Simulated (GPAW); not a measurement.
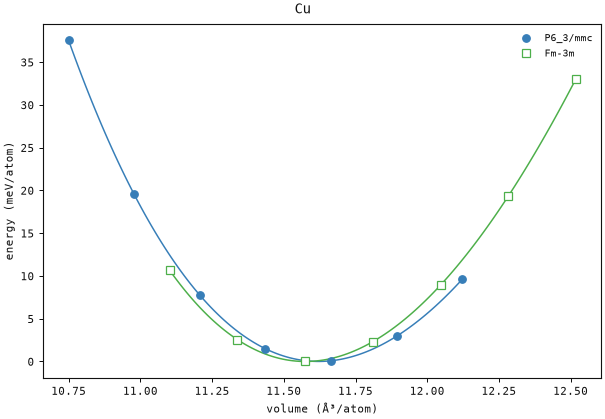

Computed with GPAW 26.7.0: PAW DFT in plane waves, on a grid or in atomic orbitals, no spin polarisation; energies at scaled volumes of the given cell, shape and fractions fixed, counted from the fit's minimum, third-order Birch-Murnaghan fit. Level: r2SCAN.

```csv
setting,value
occupations,Fermi–Dirac
smearing width,0.05 eV
potentials,GPAW PAW data sets (gpaw data 1.2.1)
wave cutoff,600 eV
```

Figure. Energy against volume, with one curve for each structure, for Cu. Each energy curve has its own zero, so the curves don't rank the structures.

Settings that differ: P6_3/mmc: k mesh 10×10×5; Fm-3m: k mesh 13×13×13.

The fitted equilibrium volumes, smallest first, are Fm-3m 11.575, P6_3/mmc 11.621 Å³/atom. The fitted bulk moduli, smallest first, are P6_3/mmc 155.9, Fm-3m 162.0 GPa.

Keep in mind: the fit and the printed pressures don't fully agree, or the minimum lies near the end of the range; shape and atomic fractions are frozen while scaling, which makes layered, chain and framework solids too stiff.

Run times: of two timed runs behind this (r2SCAN equation of state), the shorter took 3.3 min of wall time and the longer 6.4 min, on one thread of Arm Neoverse V2. The hosts were shared, so the times are rough.
